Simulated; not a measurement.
## Charge state −1 of H_i (bond centre, by O) in MgO (Fm-3m)

Wanted: the geometry of H_i (bond centre, by O) at charge −1 in MgO (Fm-3m), and the states that it brings. We take a cell of 54 host atoms with 1 H put in.

Calculated with an electronic-structure code; plane-wave PAW DFT, r2SCAN; relaxation and single points of a defect supercell at fixed charge in a uniform background.

## Step 1: The starting structure

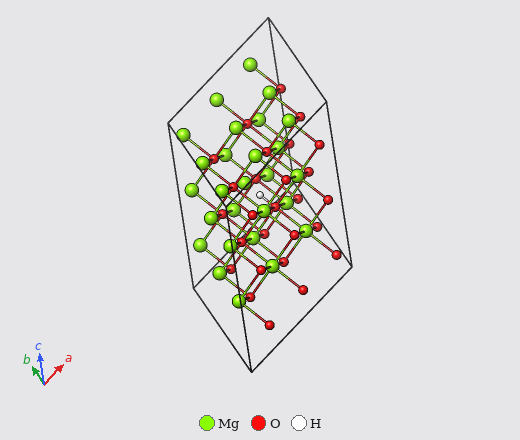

The starting structure, seen slightly off an axis (magnesium green, oxygen red, hydrogen white).

The cell holds 55 atoms: 27 Mg, 27 O and 1 H. Cell: a = 8.919 Å, b = 8.919 Å, c = 8.919 Å, α = 60.0°, β = 60.0°, γ = 60.0°. It derives from MgO (space group Fm-3m). Nearest the centre at fractional (0.417, 0.583, 0.583): H55 at 0.00 Å, O28 at 1.05 Å, Mg35 at 1.05 Å, Mg51 at 2.35 Å, Mg47 at 2.35 Å, Mg29 at 2.35 Å, Mg33 at 2.35 Å, O12 at 2.35 Å. The cell carries charge −1.

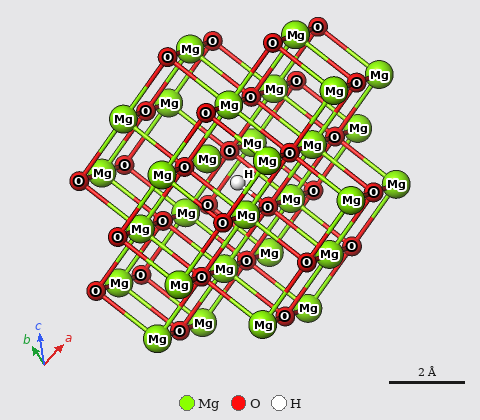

The atoms within 5 Å of the centre.

Coordinates:

```xyz
55
Lattice="0.0000 6.3066 6.3066 6.3066 0.0000 6.3066 6.3066 6.3066 0.0000" Properties=species:S:1:pos:R:3 pbc="T T T"
Mg    0.0000    0.0000    0.0000
O     2.1022    2.1022    2.1022
Mg    2.1022    2.1022    0.0000
O     4.2044    4.2044    2.1022
Mg    4.2044    4.2044    0.0000
O     6.3066    6.3066    2.1022
Mg    2.1022    0.0000    2.1022
O     4.2044    2.1022    4.2044
Mg    4.2044    2.1022    2.1022
O     6.3066    4.2044    4.2044
Mg    6.3066    4.2044    2.1022
O     8.4088    6.3066    4.2044
Mg    4.2044    0.0000    4.2044
O     6.3066    2.1022    6.3066
Mg    6.3066    2.1022    4.2044
O     8.4088    4.2044    6.3066
Mg    8.4088    4.2044    4.2044
O    10.5110    6.3066    6.3066
Mg    0.0000    2.1022    2.1022
O     2.1022    4.2044    4.2044
Mg    2.1022    4.2044    2.1022
O     4.2044    6.3066    4.2044
Mg    4.2044    6.3066    2.1022
O     6.3066    8.4088    4.2044
Mg    2.1022    2.1022    4.2044
O     4.2044    4.2044    6.3066
Mg    4.2044    4.2044    4.2044
O     6.3066    6.3066    6.3066
Mg    6.3066    6.3066    4.2044
O     8.4088    8.4088    6.3066
Mg    4.2044    2.1022    6.3066
O     6.3066    4.2044    8.4088
Mg    6.3066    4.2044    6.3066
O     8.4088    6.3066    8.4088
Mg    8.4088    6.3066    6.3066
O    10.5110    8.4088    8.4088
Mg    0.0000    4.2044    4.2044
O     2.1022    6.3066    6.3066
Mg    2.1022    6.3066    4.2044
O     4.2044    8.4088    6.3066
Mg    4.2044    8.4088    4.2044
O     6.3066   10.5110    6.3066
Mg    2.1022    4.2044    6.3066
O     4.2044    6.3066    8.4088
Mg    4.2044    6.3066    6.3066
O     6.3066    8.4088    8.4088
Mg    6.3066    8.4088    6.3066
O     8.4088   10.5110    8.4088
Mg    4.2044    4.2044    8.4088
O     6.3066    6.3066   10.5110
Mg    6.3066    6.3066    8.4088
O     8.4088    8.4088   10.5110
Mg    8.4088    8.4088    8.4088
O    10.5110   10.5110   10.5110
H     7.3577    6.3066    6.3066
```

Screening for the image-charge correction: ε∞ = 3.23, ε0 = 10.09, from a response run on this crystal (DFPT, PBEsol) at that run's own cell.

The cell's shortest repeat is 8.9 Å.

## Step 2: Geometry, r2SCAN

Random displacements of about 0.05 Å break the site symmetry at the start, so that the relaxation can reach a distorted minimum if there is one. Forces are taken at one point at (¼, ¼, ¼). The cell holds 1 electron more than the neutral one, with a uniform background that keeps it neutral on the whole.

The input, qm1.relax/input.yaml:

```yaml
crystal:
  lattice:
    - [0.0, 2.10219755, 2.10219755]
    - [2.10219755, 0.0, 2.10219755]
    - [2.10219755, 2.10219755, 0.0]
  atoms:
    - { symbol: Mg, position: [0.0, 0.0, 0.0] }
    - { symbol: O, position: [0.5, 0.5, 0.5] }
  supercell: [3, 3, 3]
  defects:
    - { interstitial: { symbol: H, position: [0.416667, 0.583333, 0.583333] } }
total_charge: -1
basis:
  ecutwfc: 500
  xc_grid: 2
hamiltonian:
  xc: r2scan
kpoints:
  mp_grid: { grid: [1, 1, 1], shift: [0.25, 0.25, 0.25] }
scf:
  occupations: { method: fixed }
  max_iter: 60
output:
  forces: true
  charged_corrections: { epsilon: 3.23, static_epsilon: 10.09 }
relax:
  f_tol: 0.02
  max_steps: 80
  random_displacement: { amplitude: 0.05, seed: 1611 }
checkpoint:
  write: "../qm1.relax.run"
  compress: false
  write_wavefunctions: true
  write_every: 100000
```

The run is started by

```bash
dft run input.yaml --threads 4 --pin off --max-ram 7536MiB --backend cpu --events-out ev --progress --plain --runs-dir out
```

Numbers of over 12 decimals in the logs are rounded to 6 here.

Log:

```text
[... repeated set-up lines and file paths are left out, and long positions are rounded to six places ...]
Engine: dft, x86_64-unknown-linux-gnu
Pseudopotentials: kind: paw
Pseudopotential: Mg, paw, valence charge 10, recommended cutoff 500 eV (meta_gga), Mg.paw
Pseudopotential: O, paw, valence charge 6, recommended cutoff 500 eV (meta_gga), O.paw
Pseudopotential: H, paw, valence charge 1, recommended cutoff 500 eV (meta_gga), H.paw
Functional definition: r2SCAN
  parameter k0 = 0.174
  parameter k1 = 0.065
  parameter a1 = 4.9479
  exchange = r2scan_x(k0 = k0, k1 = k1, a1 = a1)
  correlation = r2scan_c
Crystal: 55 atoms, lattice volume = 501.666 Å³
Basis set: ecut = 500 eV, 12675 PW (Γ), exchange–correlation on 144×144×144 points (8 copies of the dense FFT grid, shifted against one another)
Bands: 272, of which v1, the nominal top of the filled ones, is band 217 counted from 1 (216 counted from 0)
Symmetry: 1 space group operations
k-points: 1
Non-local potential: Mg, projectors of the file, l = 0: 3, l = 1: 2, l = 2: 1
Non-local potential: O, projectors of the file, l = 0: 2, l = 1: 2, l = 2: 1
Non-local potential: H, projectors of the file, l = 0: 2, l = 1: 1
PAW form: soft (Blöchl's): semilocal exchange-correlation on the pseudo side does not see the compensation charge
PAW frozen core: Mg, regenerated for the run's functional (the file was generated under x = pbe(κ = 0.804, μ = 0.219515), c = pbe(β = 0.066725))
PAW frozen core: O, regenerated for the run's functional (the file was generated under x = pbe(κ = 0.804, μ = 0.219515), c = pbe(β = 0.066725))
PAW one-centre angular grid: Mg, 302 points (default); XC on 224 Gauss nodes
PAW one-centre angular grid: O, 302 points (default); XC on 160 Gauss nodes
PAW one-centre angular grid: H, 302 points (default); XC on 160 Gauss nodes
Initial density: superposition of atomic densities (neutral atoms scaled as one to the charged cell's electrons: chi_scale 0, normalization atom), corrected by the library's trained network
Initial wavefunctions: pseudopotential atomic-orbital guess
Functional: x = r2scan, c = r2scan; τ floored in thin density (d = 2e-4 eV/Å³)
SCF iter   1: F=—  HF=-67441.702323 eV  |F-HF|=—  |Δ(HF+E_count)|=         —  Δρ=1.09e-2  dr2=7.38e-1  dr2_τ=2.05e0  ethr=1.77e-3  ⟨swp⟩=5.0  Hψ=809  notcnv=0  defer=53
preconditioner: auto → Resta (q_TF=auto, 2.663 Å⁻¹)  ε∞=3.0  [insulator: Δε(μ)=1.571 eV  Ē_g=17.425 eV  n_scr=168 (ndim 8)  ℏωp=24.4 eV  f_vac=0.000  ε∞_Penn≈3.0]
SCF iter   2: F=—  HF=-67443.929932 eV  |F-HF|=—  |Δ(HF+E_count)|=    2.23e0  Δρ=6.61e-3  dr2=2.00e-1  dr2_τ=2.40e-2  ethr=1.70e-4  ⟨swp⟩=3.0  Hψ=491  notcnv=0  defer=53
SCF iter   3: F=—  HF=-67443.906209 eV  |F-HF|=—  |Δ(HF+E_count)|=   2.37e-2  Δρ=3.17e-3  dr2=3.94e-2  dr2_τ=3.20e-3  ethr=4.61e-5  ⟨swp⟩=3.0  Hψ=339  notcnv=0  defer=53
SCF iter   4: F=—  HF=-67443.903450 eV  |F-HF|=—  |Δ(HF+E_count)|=   2.76e-3  Δρ=6.43e-4  dr2=1.71e-3  dr2_τ=2.47e-4  ethr=9.08e-6  ⟨swp⟩=3.0  Hψ=446  notcnv=0  defer=53
SCF iter   5: F=—  HF=-67443.904456 eV  |F-HF|=—  |Δ(HF+E_count)|=   1.01e-3  Δρ=2.21e-4  dr2=1.69e-4  dr2_τ=2.54e-5  ethr=3.93e-7  ⟨swp⟩=2.0  Hψ=383  notcnv=0  defer=53
SCF iter   6: F=—  HF=-67443.904484 eV  |F-HF|=—  |Δ(HF+E_count)|=   2.84e-5  Δρ=9.83e-5  dr2=3.65e-5  dr2_τ=5.52e-6  ethr=3.89e-8  ⟨swp⟩=2.0  Hψ=335  notcnv=0  defer=53
SCF iter   7: F=-67443.904488 eV  HF=-67443.904487 eV  |F-HF|=2.77e-7  |Δ(HF+E_count)|=   3.28e-6  Δρ=1.86e-5  dr2=1.49e-6  dr2_τ=1.02e-7  ethr=2.30e-9  ⟨swp⟩=5.0  Hψ=820  notcnv=0
SCF 1 converged in 7 iterations: F = -67443.904488 eV  dr2 = 1.49e-6
  greatest PAW one-centre occupation: 1.002 electrons in one spin orbital (limit 2), on the Mg atom at site 34 (counted from 0), in its partial waves of l = 1
relax step   1: F+E_penalty+E_count = -67443.90448771 eV  Δ(F+E_penalty+E_count) = +0.000e0 eV  max|allowed force component| = 2.531e1 eV/Å  Δτ_max = 0.0000 Å  (7 SCF iters, dr2 threshold 1.00e-5 eV, accepted)
[... the SCF cycles and remarks between the steps are left out from here to the last step ...]
relax step   2: F+E_penalty+E_count = -67447.68086436 eV  Δ(F+E_penalty+E_count) = -3.776e0 eV  max|allowed force component| = 1.458e1 eV/Å  Δτ_max = 0.1029 Å  (6 SCF iters, dr2 threshold 1.00e-4 eV, accepted)
relax step   3: F+E_penalty+E_count = -67450.60179905 eV  Δ(F+E_penalty+E_count) = -2.921e0 eV  max|allowed force component| = 3.777e0 eV/Å  Δτ_max = 0.1591 Å  (7 SCF iters, dr2 threshold 1.00e-4 eV, accepted)
relax step   4: F+E_penalty+E_count = -67451.43414239 eV  Δ(F+E_penalty+E_count) = -8.323e-1 eV  max|allowed force component| = 1.887e0 eV/Å  Δτ_max = 0.1956 Å  (6 SCF iters, dr2 threshold 1.00e-4 eV, accepted)
relax step   5: F+E_penalty+E_count = -67452.13541213 eV  Δ(F+E_penalty+E_count) = -7.013e-1 eV  max|allowed force component| = 2.877e0 eV/Å  Δτ_max = 0.2000 Å  (7 SCF iters, dr2 threshold 1.00e-4 eV, accepted)
relax step   6: F+E_penalty+E_count = -67452.81234729 eV  Δ(F+E_penalty+E_count) = -6.769e-1 eV  max|allowed force component| = 2.051e0 eV/Å  Δτ_max = 0.1974 Å  (6 SCF iters, dr2 threshold 1.00e-4 eV, accepted)
relax step   7: F+E_penalty+E_count = -67453.34429668 eV  Δ(F+E_penalty+E_count) = -5.319e-1 eV  max|allowed force component| = 1.001e0 eV/Å  Δτ_max = 0.1954 Å  (5 SCF iters, dr2 threshold 1.00e-4 eV, accepted)
relax step   8: F+E_penalty+E_count = -67453.74102888 eV  Δ(F+E_penalty+E_count) = -3.967e-1 eV  max|allowed force component| = 1.016e0 eV/Å  Δτ_max = 0.2000 Å  (6 SCF iters, dr2 threshold 1.00e-4 eV, accepted)
relax step   9: F+E_penalty+E_count = -67454.06647891 eV  Δ(F+E_penalty+E_count) = -3.255e-1 eV  max|allowed force component| = 7.188e-1 eV/Å  Δτ_max = 0.1926 Å  (5 SCF iters, dr2 threshold 1.00e-4 eV, accepted)
relax step  10: F+E_penalty+E_count = -67454.37806373 eV  Δ(F+E_penalty+E_count) = -3.116e-1 eV  max|allowed force component| = 5.861e-1 eV/Å  Δτ_max = 0.2000 Å  (6 SCF iters, dr2 threshold 1.00e-4 eV, accepted)
relax step  11: F+E_penalty+E_count = -67454.63658489 eV  Δ(F+E_penalty+E_count) = -2.585e-1 eV  max|allowed force component| = 3.066e-1 eV/Å  Δτ_max = 0.2000 Å  (6 SCF iters, dr2 threshold 1.00e-4 eV, accepted)
relax step  12: F+E_penalty+E_count = -67454.71033699 eV  Δ(F+E_penalty+E_count) = -7.375e-2 eV  max|allowed force component| = 4.061e-2 eV/Å  Δτ_max = 0.1369 Å  (6 SCF iters, dr2 threshold 2.57e-5 eV, accepted)
relax step  13: F+E_penalty+E_count = -67454.71007577 eV  Δ(F+E_penalty+E_count) = +2.612e-4 eV  max|allowed force component| = 6.409e-2 eV/Å  Δτ_max = 0.0095 Å  (6 SCF iters, rejected (line search))
SCF iter   1: F=—  HF=-67454.709989 eV  |F-HF|=—  |Δ(HF+E_count)|=         —  Δρ=2.65e-4  dr2=2.32e-4  dr2_τ=1.57e-3  ethr=4.72e-7  ⟨swp⟩=4.0  Hψ=474  notcnv=0  defer=53
SCF iter   2: F=—  HF=-67454.710004 eV  |F-HF|=—  |Δ(HF+E_count)|=   1.53e-5  Δρ=1.48e-4  dr2=7.36e-5  dr2_τ=2.19e-6  ethr=5.35e-8  ⟨swp⟩=2.0  Hψ=392  notcnv=0  defer=48
SCF iter   3: F=—  HF=-67454.710583 eV  |F-HF|=—  |Δ(HF+E_count)|=   5.79e-4  Δρ=3.88e-5  dr2=4.93e-6  dr2_τ=1.04e-6  ethr=1.70e-8  ⟨swp⟩=2.0  Hψ=428  notcnv=0  defer=47
SCF iter   4: F=—  HF=-67454.710582 eV  |F-HF|=—  |Δ(HF+E_count)|=   4.84e-7  Δρ=1.17e-5  dr2=3.26e-7  dr2_τ=4.31e-8  ethr=1.14e-9  ⟨swp⟩=2.0  Hψ=327  notcnv=0  defer=47
SCF iter   5: F=-67454.710583 eV  HF=-67454.710583 eV  |F-HF|=1.69e-8  |Δ(HF+E_count)|=   2.28e-7  Δρ=4.05e-6  dr2=4.67e-8  dr2_τ=4.69e-9  ethr=2.30e-11  ⟨swp⟩=4.0  Hψ=792  notcnv=0
SCF 14 converged in 5 iterations: F = -67454.710583 eV  dr2 = 4.67e-8
relax step  14: F+E_penalty+E_count = -67454.71058266 eV  Δ(F+E_penalty+E_count) = -2.457e-4 eV  max|allowed force component| = 1.380e-2 eV/Å  Δτ_max = 0.0032 Å  (5 SCF iters, accepted)
NSCF: frozen V_eff on 1 k-points
the band table was solved once a step of the walk had ended and its energy, with any forces and stress, was formed, with the checks that follow a solve (1098 applications of the Hamiltonian). They found nothing against the state; [...]
iter 1 solved again at ethr=1.08e-11 eV; its pass at ethr=3.10e-3 eV (dr2=4.68e-8 eV) is discarded
SCF iter   1: F=—  HF=-67454.710583 eV  |F-HF|=—  |Δ(HF+E_count)|=         —  Δρ=4.05e-6  dr2=4.67e-8  dr2_τ=4.69e-9  ethr=1.08e-11  ⟨swp⟩=1.0  Hψ=755  notcnv=0
SCF iter   2: F=-67454.710583 eV  HF=-67454.710583 eV  |F-HF|=9.75e-9  |Δ(HF+E_count)|=   1.61e-8  Δρ=2.21e-6  dr2=1.43e-8  dr2_τ=1.38e-9  ethr=1.08e-11  ⟨swp⟩=3.0  Hψ=594  notcnv=0
SCF 15 converged in 2 iterations: F = -67454.710583 eV  dr2 = 1.43e-8
NSCF: frozen V_eff on 1 k-points
the band table was solved once a step of the walk had ended and its energy, with any forces and stress, was formed, with the checks that follow a solve (792 applications of the Hamiltonian). They found nothing against the state; [...]
SCF converged after 2 iterations
Free energy (F): -67454.710583 eV
Harris-Foulkes:  -67454.710583 eV  (|F-HF|=9.75e-9)
Internal energy: -67454.710583 eV  (E = F + TS)
E sigma→0 (E₀):  -67454.710583 eV
Fermi energy:    10.604866 eV
--- Per-component energies (eV) ---
  E_band       = -8372.809879
  E_kinetic    = 6977.400372
  E_local      = -43264.925312  (includes V_loc(G=0)·N_el)
  E_nonlocal   = 3854.187099
  E_hartree    = 15001.214934
  E_xc         = -2811.525609
  E_vxc        = -4056.545954  (∫ρ·V_xc dr)
  E_paw        = -12313.088633  (= ΣΔE_a)
  E_vpaw       = -2146.827199  (= ΣTr[D̂ρ^β])
  E_aug_tail   = 0.027684  (compensation charges beyond the density's cutoff)
  E_vtau       = 261.443398  (kinetic-family band-sum trace: ∫τ·v_τ [+ j·A + Jᵃ·Aᵃ] dr)
  E_ewald      = -34896.431092
  E_core_change = -1.570025  (= ΣΔE_core)
  E_smearing   = -0.000000  (= −TS)
  E_closure    = 0.000000  (closes the sum)
  E_deformation_potential = -18.514474  (in the stress; not in F)
  Σ components = -67454.710583   (vs F -67454.710583, Δ=0.00e0)
--- Forces (eV/Å), atoms counted from 1 ---
  atom   1  Mg     0.00245888    -0.00033613    -0.00052355
  atom   2  O     -0.00079709     0.00205055     0.00445498
  [... 9 atoms left out ...]
  atom  12  O     -0.00696821    -0.00104946     0.00927602
  [... 3 atoms left out ...]
  atom  16  O     -0.00964410     0.01278653    -0.00324302
  [... 11 atoms left out ...]
  atom  28  O      0.01389355    -0.00258722    -0.00223803
  atom  29  Mg    -0.00356355     0.00712494     0.00035130
  [... 3 atoms left out ...]
  atom  33  Mg    -0.00489512    -0.00005157     0.00676838
  atom  34  O      0.00204642    -0.00100279    -0.00270586
  atom  35  Mg    -0.00058864     0.00250855     0.00084793
  [... 11 atoms left out ...]
  atom  47  Mg    -0.00154326    -0.00173458    -0.00345714
  [... 3 atoms left out ...]
  atom  51  Mg    -0.00136400    -0.00313716    -0.00172409
  [... 3 atoms left out ...]
  atom  55  H      0.00679990     0.00516396     0.00712820
  max |Σ_I F_I| component: 1.97e-2 eV/Å
--- Charged-cell corrections in eV (Makov–Payne, q = -1.000 e, ε = 10.090) ---
  F (periodic)     = -67454.710583  (uncorrected; the corrections below are reported, never added to it)
  E_corr1          = +0.259377  (monopole, q²α_M/2εL)
  F Makov-Payne    = -67454.451205  (F + E_corr1; no measured alignment; for a localised charge, not one spread in a band: unchecked)
  no potential alignment in this run, which stands beside a crystal: run the host's input off dft write-host-input, and read the two finished runs by dft place-levels (neither reads a slab, a wire or a sheet, whose cell leaves a vacuum)
--- Band table (eV) ---
  k-point 0: bands = ["-67.3255", "-67.3229", "-67.3217", "-67.3211", [... 264 left out ...] "21.5635", "21.6088", "21.6097", "21.7538"]
--- Relaxed structure (14 steps of the walk, 13 accepted, 0 SCFs on fresh bases) ---
  F+E_penalty+E_count = -67454.71058266 eV   max|allowed force component| = 1.380e-2 eV/Å
  atoms:
    - { symbol: Mg, position: [0.003766, -0.000696, -0.000325] }
    - { symbol: O, position: [0.169869, 0.165994, 0.166384] }
    [... 9 atoms left out ...]
    - { symbol: O, position: [0.158114, 0.488324, 0.866501] }
    [... 3 atoms left out ...]
    - { symbol: O, position: [0.158091, 0.866174, 0.488680] }
    [... 11 atoms left out ...]
    - { symbol: O, position: [0.536004, 0.488296, 0.488675] }
    - { symbol: Mg, position: [0.333508, 0.341279, 0.664100] }
    [... 3 atoms left out ...]
    - { symbol: Mg, position: [0.333499, 0.663755, 0.341641] }
    - { symbol: O, position: [0.502930, 0.833089, 0.499849] }
    - { symbol: Mg, position: [0.333812, 0.663961, 0.664297] }
    [... 11 atoms left out ...]
    - { symbol: Mg, position: [0.672227, 0.332637, 0.664759] }
    [... 3 atoms left out ...]
    - { symbol: Mg, position: [0.672228, 0.664380, 0.333013] }
    [... 3 atoms left out ...]
    - { symbol: H, position: [0.253456, 0.583572, 0.583935] }
```

The job ended after 63 s (4 threads of Intel Xeon 6975P-C (Granite Rapids), shared host; peak memory 1.6 GiB).

Relaxation path:

| step | energy less that of the first step (eV) | largest force component (eV/Å) |
| --- | --- | --- |
| 1 | 0.0000 | 25.3071 |
| 2 | -3.7764 | 14.5785 |
| 3 | -6.6973 | 3.7770 |
| 4 | -7.5297 | 1.8869 |
| 5 | -8.2309 | 2.8773 |
| 6 | -8.9079 | 2.0514 |
| 7 | -9.4398 | 1.0014 |
| 8 | -9.8365 | 1.0164 |
| 9 | -10.1620 | 0.7188 |
| 10 | -10.4736 | 0.5861 |
| 11 | -10.7321 | 0.3066 |
| 12 | -10.8058 | 0.0406 |
| 13 | -10.8056 | 0.0641 |
| 14 | -10.8061 | 0.0138 |

Relaxation step 13 was tried and not accepted.

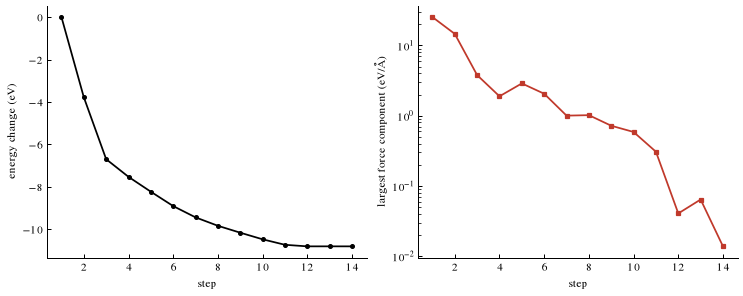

Energy and largest force along the relaxation.

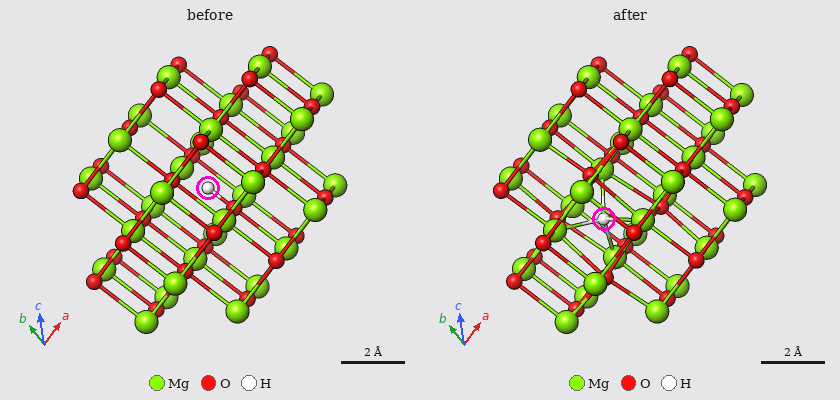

Before and after: the atoms that start within 5 Å of the centre. H55, which moves most, is ringed if it is among them.

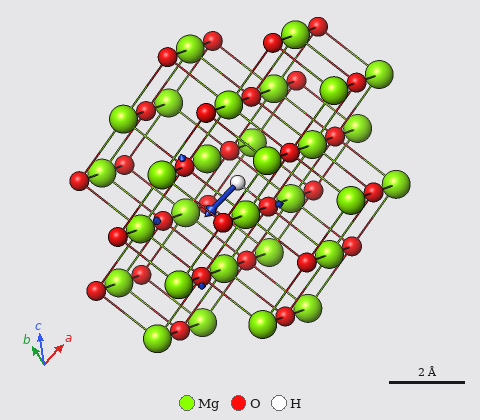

Displacements in the relaxation from the typed sites near the centre, scaled, the mean shift taken out; the longest in the cell stands for 1.45 Å.

The atoms that moved most (Å, from the sites as typed, ahead of the random displacement, the mean shift of all atoms taken out):

| atom | dx | dy | dz | length |
| --- | --- | --- | --- | --- |
| H55 | 0.007 | -1.025 | -1.025 | 1.449 |
| O28 | -0.144 | 0.156 | 0.156 | 0.264 |
| O16 | 0.137 | -0.125 | 0.156 | 0.242 |
| O12 | 0.137 | 0.156 | -0.125 | 0.242 |
| O10 | -0.137 | -0.119 | -0.119 | 0.217 |
| Mg17 | -0.034 | 0.054 | 0.055 | 0.084 |
| Mg29 | 0.035 | -0.014 | 0.054 | 0.066 |
| Mg33 | 0.035 | 0.054 | -0.014 | 0.066 |

The largest force component ends at 0.0138 eV/Å, within the tolerance of 0.02 eV/Å. The energy fell by 10.81 eV, counted from the randomly displaced start.

Neighbours of H55 at the end:

```
atom  distance (Å)
Mg35         1.756
Mg29         1.764
Mg33         1.764
Mg17         1.765
 O28         2.058
 O12         2.058
 O16         2.058
 O10         2.071
```

(Part 1 of 2 ends here.)

[Logs are printed without paths, hosts, clocks, repeated set-up lines and the standing remarks that a program may print on its own settings, such as how far it seeks lower states.]

[Hosts, paths, dates, database ids (printed as entryN), source tags and the programs' standing remarks are cut or masked in the printed files.]

[A defect's name tells the site on which it was built; relaxed atoms can leave that site.]

[For some hosts the program warned that the k-mesh of the response run may be too coarse for force constants and the static dielectric constant; such warnings are not shown here.]
